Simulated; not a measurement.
# C₂H₉InN₂: a spread of methods and bases, part 2 of 2

Gaussian basis; the settings change from run to run. Earlier steps stand in the parts before.

### 6 wB97M-V/def2-TZVPP

Set apart from the defaults: density fitting with def2-universal-jkfit, a point charge of -1.00 e beside it.

in.yaml

```yaml
crystal:
  periodic: [false, false, false]
  atoms:
    - {symbol: C, position_ang: [0.007046, 2.163306, 0.514162]}
    - {symbol: C, position_ang: [-0.690816, 0.872303, 0.922216]}
    - {symbol: In, position_ang: [-0.035566, -0.858753, -0.176608]}
    - {symbol: N, position_ang: [-0.879252, -2.701471, -0.126928]}
    - {symbol: N, position_ang: [1.556537, -0.776468, -1.431020]}
    - {symbol: H, position_ang: [1.089167, 2.103394, 0.655676]}
    - {symbol: H, position_ang: [-0.349047, 3.015696, 1.102373]}
    - {symbol: H, position_ang: [-0.165475, 2.404557, -0.537954]}
    - {symbol: H, position_ang: [-0.530937, 0.661252, 1.983116]}
    - {symbol: H, position_ang: [-1.772899, 0.951199, 0.787939]}
    - {symbol: H, position_ang: [-1.419984, -2.971022, 0.680806]}
    - {symbol: H, position_ang: [-0.325145, -3.488473, -0.430614]}
    - {symbol: H, position_ang: [1.667837, -1.488383, -2.136981]}
    - {symbol: H, position_ang: [1.848546, 0.112862, -1.806173]}
basis:
  gaussian: {orbitals: def2-TZVPP, fitting: {mean_field: def2-universal-jkfit}, point_charges: [{charge: -1.00, position_ang: [5.091, 0.764, -0.781]}]}
hamiltonian: {xc: {name: wB97M-V}}
output: {forces: true}
```

Run with:

```sh
$ dft run in.yaml --threads 4 --pin off --events-out ev --progress --plain --max-ram 11315MiB
```

Standard output, cut to the lines that bear on the results:

```text
Functional definition: wB97M-V
  name "wB97M-V"
  cite "Mardirossian & Head-Gordon, J. Chem. Phys. 144, 214110 (2016) doi:10.1063/1.4952647"
  cite "Becke, J. Chem. Phys. 107, 8554 (1997) doi:10.1063/1.475007"
  cite "Vydrov & Van Voorhis, J. Chem. Phys. 133, 244103 (2010) doi:10.1063/1.3521275"
  # Of w^i u^j: cxij and so on, Table III.
[...]
  gx(w, u) = 1 - cx + cx01*u + cx10*w
  gss(w, u) = css00 + css04*u^4 + css10*w + css20*w^2 + css43*w^4*u^3
  gos(w, u) = cos00 + cos10*w + (cos20 + cos21*u)*w^2 + (cos60 + cos61*u)*w^6
[...]
      + integral(e_c_pw_mod_opposite_spin*gos(b97_w_opposite, b97_u_opposite)) + vv10(b, c)
684 factors; integrals over basis functions are off by at most 9.5e-1 eV
684 factors; integrals over basis functions are off by at most 5.3e-6 eV
[...]
Atom 4 at     1.556537    -0.776468    -1.431020 Å, force    -0.789516    -0.108076    -0.025695 eV/Å
Atom 5 at     1.089167     2.103394     0.655676 Å, force    -0.101408    -0.017093    -0.065809 eV/Å
Atom 6 at    -0.349047     3.015696     1.102373 Å, force    -0.000465    -0.044553    -0.026632 eV/Å
Atom 7 at    -0.165475     2.404557    -0.537954 Å, force     0.032696    -0.039180     0.069485 eV/Å
Atom 8 at    -0.530937     0.661252     1.983116 Å, force    -0.015776     0.047343    -0.054799 eV/Å
Atom 9 at    -1.772899     0.951199     0.787939 Å, force     0.027675     0.030482     0.045485 eV/Å
Atom 10 at    -1.419984    -2.971022     0.680806 Å, force     0.040404    -0.052113    -0.029847 eV/Å
Atom 11 at    -0.325145    -3.488473    -0.430614 Å, force    -0.002989     0.039283     0.038808 eV/Å
Atom 12 at     1.667837    -1.488383    -2.136981 Å, force     0.086883     0.031418     0.065672 eV/Å
Atom 13 at     1.848546     0.112862    -1.806173 Å, force     0.350346    -0.038920     0.206594 eV/Å
Dipole moment:     0.311960     0.182859     0.031022 e Å
```

Run time: 14 s. Hardware: 4 threads of Arm Neoverse V1, shared host; peak memory 1 GiB.

Largest force 0.818 eV/Å, dipole 1.74 D.

### 7 PBE-QIDH/STO-3G

in.yaml, as its differences from that of step 6:

```diff
@@ -18,4 +18,4 @@
 basis:
-  gaussian: {orbitals: def2-TZVPP, fitting: {mean_field: def2-universal-jkfit}, point_charges: [{charge: -1.00, position_ang: [5.091, 0.764, -0.781]}]}
-hamiltonian: {xc: {name: wB97M-V}}
+  gaussian: {orbitals: STO-3G}
+hamiltonian: {xc: {name: PBE-QIDH}}
 output: {forces: true}
```

Same command.

Standard output, cut to the lines that bear on the results:

```text
Functional definition: PBE-QIDH
  name "PBE-QIDH"
  cite "Brémond, Sancho-García, Pérez-Jiménez & Adamo, J. Chem. Phys. 141, 031101 (2014) doi:10.1063/1.4890314"
  cite "Perdew, Burke & Ernzerhof, Phys. Rev. Lett. 77, 3865 (1996) doi:10.1103/PhysRevLett.77.3865"
[...]
775 factors; integrals over basis functions are off by at most 5.9e-5 eV
[...]
mean field -159799.86181501 eV, -5872.5366054650 hartree, gradient 3.8e-6 eV, S^2 0.000000; 0 other end points of the search recorded, 0 dependent functions left out
22 core orbitals not correlated: weight in the atoms' cores, before any rotation towards them, 1.000 or more for the frozen orbitals, at most 0.000 for the correlated occupied ones
reference -159799.86182434 eV, -5872.5366058077 hartree; 20, 20 occupied and 14, 14 virtual orbitals, 775 factors
second order -7.28874258 eV of doubles, -0.00000000 eV of singles
[...]
Atom 4 at     1.556537    -0.776468    -1.431020 Å, force    -2.638606    -0.370128     3.253050 eV/Å
Atom 5 at     1.089167     2.103394     0.655676 Å, force     0.094886    -0.031066     0.046641 eV/Å
Atom 6 at    -0.349047     3.015696     1.102373 Å, force    -0.001661     0.133543     0.036955 eV/Å
Atom 7 at    -0.165475     2.404557    -0.537954 Å, force    -0.052505     0.002484    -0.091005 eV/Å
Atom 8 at    -0.530937     0.661252     1.983116 Å, force    -0.001789     0.297096     0.112046 eV/Å
Atom 9 at    -1.772899     0.951199     0.787939 Å, force    -0.046561     0.307926     0.072039 eV/Å
Atom 10 at    -1.419984    -2.971022     0.680806 Å, force    -0.612366    -0.628317     1.000134 eV/Å
Atom 11 at    -0.325145    -3.488473    -0.430614 Å, force     0.586454    -1.150785    -0.199006 eV/Å
Atom 12 at     1.667837    -1.488383    -2.136981 Å, force     0.260552    -0.723030    -1.056757 eV/Å
Atom 13 at     1.848546     0.112862    -1.806173 Å, force     0.464563     1.001458    -0.708303 eV/Å
Dipole moment:    -0.005336    -0.074663     0.006855 e Å
```

Run time: 2.7 s. Hardware: 4 threads of Arm Neoverse V1, shared host.

Largest force 4.205 eV/Å, dipole 0.36 D.

### 8 r2SCANh/x2c-TZVPPall

Options: a point charge of -1.00 e beside it, D4 dispersion.

in.yaml, as its differences from that of step 7:

```diff
@@ -18,4 +18,3 @@
 basis:
-  gaussian: {orbitals: STO-3G}
-hamiltonian: {xc: {name: PBE-QIDH}}
-output: {forces: true}
+  gaussian: {orbitals: x2c-TZVPPall, point_charges: [{charge: -1.00, position_ang: [4.702, 0.062, -0.029]}]}
+hamiltonian: {xc: {name: r2SCANh}, dispersion: d4}
```

Launched as before.

Standard output, cut to the lines that bear on the results:

```text
Functional definition: r2SCANh
  name "r2SCANh"
  cite "Bursch, Neugebauer, Ehlert & Grimme, J. Chem. Phys. 156, 134105 (2022) doi:10.1063/5.0086040"
  cite "Furness, Kaplan, Ning, Perdew & Sun, J. Phys. Chem. Lett. 11, 8208 (2020) doi:10.1021/acs.jpclett.0c02405"
  cite "Furness, Kaplan, Ning, Perdew & Sun, J. Phys. Chem. Lett. 11, 9248 (2020) doi:10.1021/acs.jpclett.0c03077"
  parent r2scan
[...]
1831 factors; their error is unknown
[...]
mean field -165234.24718788 eV, -6072.2465843594 hartree, gradient 1.6e-5 eV, S^2 0.000000; 0 other end points of the search recorded, 0 dependent functions left out
reference -165234.24720200 eV, -6072.2465848781 hartree; 42, 42 occupied and 268, 268 virtual orbitals, 1831 factors
Total energy: -165234.31813024 eV, -6072.2491914430 hartree
Relativity: scalar
```

It took 9.5 s on 4 threads of Arm Neoverse V1, shared host; peak memory 0.85 GiB.

### 9 wB97X-V/def2-SVP

This run has high accuracy.

in.yaml, as its differences from that of step 8:

```diff
@@ -18,3 +18,5 @@
 basis:
-  gaussian: {orbitals: x2c-TZVPPall, point_charges: [{charge: -1.00, position_ang: [4.702, 0.062, -0.029]}]}
-hamiltonian: {xc: {name: r2SCANh}, dispersion: d4}
+  gaussian: {orbitals: def2-SVP}
+hamiltonian: {xc: {name: wB97X-V}}
+accuracy: high
+output: {forces: true}
```

The command is unchanged.

Standard output, cut to the lines that bear on the results:

```text
Functional definition: wB97X-V
  name "wB97X-V"
  cite "Mardirossian & Head-Gordon, Phys. Chem. Chem. Phys. 16, 9904 (2014) doi:10.1039/C3CP54374A"
  cite "Becke, J. Chem. Phys. 107, 8554 (1997) doi:10.1063/1.475007"
  cite "Vydrov & Van Voorhis, J. Chem. Phys. 133, 244103 (2010) doi:10.1063/1.3521275"
[...]
      + integral(e_c_pw_opposite_spin*poly(b97_u_opposite, cos0, cos1)) + vv10(b, c)
3216 factors; integrals over basis functions are off by at most 2.0e-8 eV
538 factors; integrals over basis functions are off by at most 2.5e-9 eV
[...]
mean field -10368.55983505 eV, -381.0375458759 hartree, gradient 3.9e-8 eV, S^2 0.000000; 0 other end points of the search recorded, 0 dependent functions left out
[...]
reference -10368.55983481 eV, -381.0375458669 hartree; 28, 28 occupied and 99, 99 virtual orbitals, 3216 factors
Total energy: -10368.55983481 eV, -381.0375458669 hartree
[...]
Atom 4 at     1.556537    -0.776468    -1.431020 Å, force    -0.153238    -0.029701     0.315789 eV/Å
Atom 5 at     1.089167     2.103394     0.655676 Å, force     0.359690    -0.013987     0.043581 eV/Å
Atom 6 at    -0.349047     3.015696     1.102373 Å, force    -0.095615     0.271240     0.168408 eV/Å
Atom 7 at    -0.165475     2.404557    -0.537954 Å, force    -0.053113     0.087311    -0.346572 eV/Å
Atom 8 at    -0.530937     0.661252     1.983116 Å, force     0.037031    -0.049872     0.360811 eV/Å
Atom 9 at    -1.772899     0.951199     0.787939 Å, force    -0.362729     0.044572    -0.021731 eV/Å
Atom 10 at    -1.419984    -2.971022     0.680806 Å, force    -0.229617    -0.134145     0.263540 eV/Å
Atom 11 at    -0.325145    -3.488473    -0.430614 Å, force     0.169079    -0.301509    -0.118075 eV/Å
Atom 12 at     1.667837    -1.488383    -2.136981 Å, force     0.078179    -0.255186    -0.259390 eV/Å
Atom 13 at     1.848546     0.112862    -1.806173 Å, force     0.157183     0.316867    -0.143302 eV/Å
Dipole moment:    -0.036120     0.063716     0.073740 e Å
```

Run time: 46 s. Hardware: 4 threads of Arm Neoverse V1, shared host; peak memory 0.97 GiB.

Largest force 0.382 eV/Å, dipole 0.50 D.

### 10 PBE0/def2-TZVP

Options: D3(BJ) with three-body dispersion.

in.yaml, as its differences from that of step 9:

```diff
@@ -18,5 +18,3 @@
 basis:
-  gaussian: {orbitals: def2-SVP}
-hamiltonian: {xc: {name: wB97X-V}}
-accuracy: high
-output: {forces: true}
+  gaussian: {orbitals: def2-TZVP}
+hamiltonian: {xc: {name: PBE0}, dispersion: d3bjatm}
```

Launched as before.

Standard output:

```text
Functional definition: PBE0
  name "PBE0"
  cite "Adamo & Barone, J. Chem. Phys. 110, 6158 (1999) doi:10.1063/1.478522"
  cite "Perdew, Burke & Ernzerhof, Phys. Rev. Lett. 77, 3865 (1996) doi:10.1103/PhysRevLett.77.3865"
  parent pbe
  parameter a = 0.25
  parameter kappa = 0.804
  parameter beta = 0.06672455060314922
  exchange = (1 - a)*pbe_x(kappa = kappa, mu = beta*pi^2/3) + a*exact_x
  correlation = pbe_c(beta = beta)
1547 factors; their error is unknown
mean field evaluation 1: about -10349.1035 eV, gradient 1.0e2 eV
mean field evaluation 2: about -10317.3984 eV, gradient 1.5e2 eV
mean field evaluation 4: about -10370.5325 eV, gradient 1.2e1 eV
mean field evaluation 8: about -10370.8677 eV, gradient 2.1e-1 eV
mean field evaluation 16: about -10370.8990 eV, gradient 2.3e-4 eV
mean field -10370.89903075 eV, -381.1235097321 hartree, gradient 6.4e-5 eV, S^2 0.000000; 0 other end points of the search recorded, 0 dependent functions left out
reference -10370.89907743 eV, -381.1235114476 hartree; 28, 28 occupied and 200, 200 virtual orbitals, 1547 factors
Total energy: -10371.13414876 eV, -381.1321501598 hartree
```

Run time: 2.7 s. Hardware: 4 threads of Arm Neoverse V1, shared host.

### 11 The runs in one table

```
               level  charge  multiplicity               geometry  functions  energy (eV)     time
     r2SCAN50/STO-3G       0             1                relaxed         56  -159837.495    0.9 s
      B97/def2-mTZVP       0             3                 shaken        139   -10370.348     17 s
 r2SCAN50/def2-TZVPP      -1             2                relaxed        300   -10372.129  1.9 min
    B97M-V/def2-TZVP       0             1                relaxed        228   -10376.567    9.5 s
  wB97M-V/def2-TZVPP       0             1  relaxed, point charge        300   -10373.216     14 s
     PBE-QIDH/STO-3G       0             1                relaxed         56  -159802.291    2.7 s
r2SCANh/x2c-TZVPPall       0             1  relaxed, point charge        310  -165234.318    9.5 s
    wB97X-V/def2-SVP       0             1                relaxed        127   -10368.560     46 s
      PBE0/def2-TZVP       0             1                relaxed        228   -10371.134    2.7 s
```

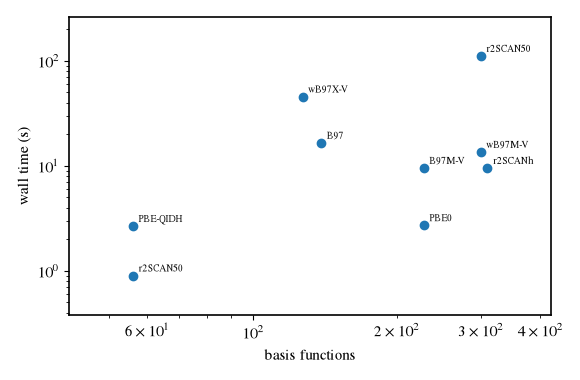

Wall time against the number of basis functions (shared host).

### 12 What came out

This closing draws on all 2 parts.

| quantity | value |
| --- | --- |
| runs | 9 |
| quickest | r2SCAN50/STO-3G, 0.9 s |
| slowest | r2SCAN50/def2-TZVPP, 1.9 min |
| spread of total energies, same state and geometry | 149468.9 eV |
| dipole, same state and geometry | 0.36 to 0.65 D |

r2SCAN50/def2-TZVPP took 123 times as long as r2SCAN50/STO-3G. The jobs differ in tasks and options as well as level. Total energies at one charge and spin differ by 149469 eV between levels, so only differences within one level mean anything. At the PBE0-D4/def2-TZVP geometry and in the same state, the sound runs without point charges leave forces up to 4.20 eV/Å (PBE-QIDH/STO-3G). At that geometry and state the dipole changes by 81 % between the lowest and highest value.
